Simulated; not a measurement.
# Vibrational spectrum of crystalline CdS

Greenockite (CdS) in the hexagonal space group P6₃mc, with a = 4.074 Å and c = 6.639 Å. The plot shows phonons computed with LDA by finite displacements in a 3 × 3 × 2 supercell (a plane-wave cutoff of 420 eV and 9 × 9 × 4 k-points for the unit cell), at the computed lattice constants. The density of states beside it is slightly smoothed.

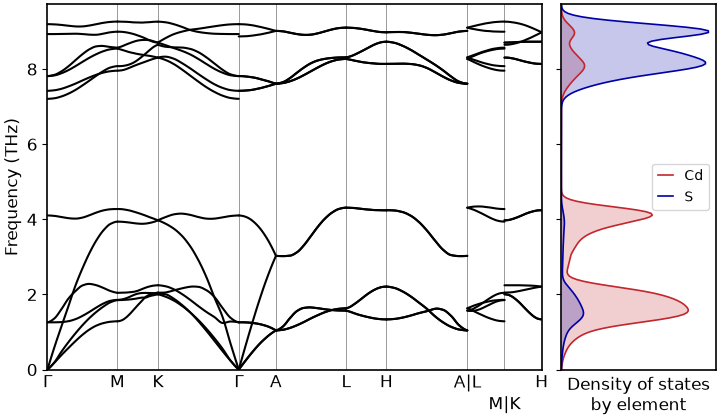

Between 4.34 and 7.21 THz there are no modes; this gap parts the lower 6 branches from the upper 6. Cd has most of the kinetic energy under the gap (about 90 %), S over it (about 90 %). Along Γ–A, for example, the two lowest branches coincide: they are the transverse acoustic pair, which reaches 1.04 THz at A. At 300 K the thermal energy kT corresponds to 6.25 THz; the harmonic heat capacity then reaches 92 % of the classical 3R per mole of atoms. The zero-point energy comes to 33 meV per atom.

The run (finite-displacement phonons and thermal conductivity, LDA, CdS, 4 atoms in the unit cell, k-mesh 9×9×4, cutoff 420 eV, supercell 3×3×2, third-order supercell 3×3×2, dense mesh 15×15×7) took 14 min on 1 × NVIDIA GB200 (shared by up to 2 runs) with 18 threads of Arm Neoverse V2, shared host.
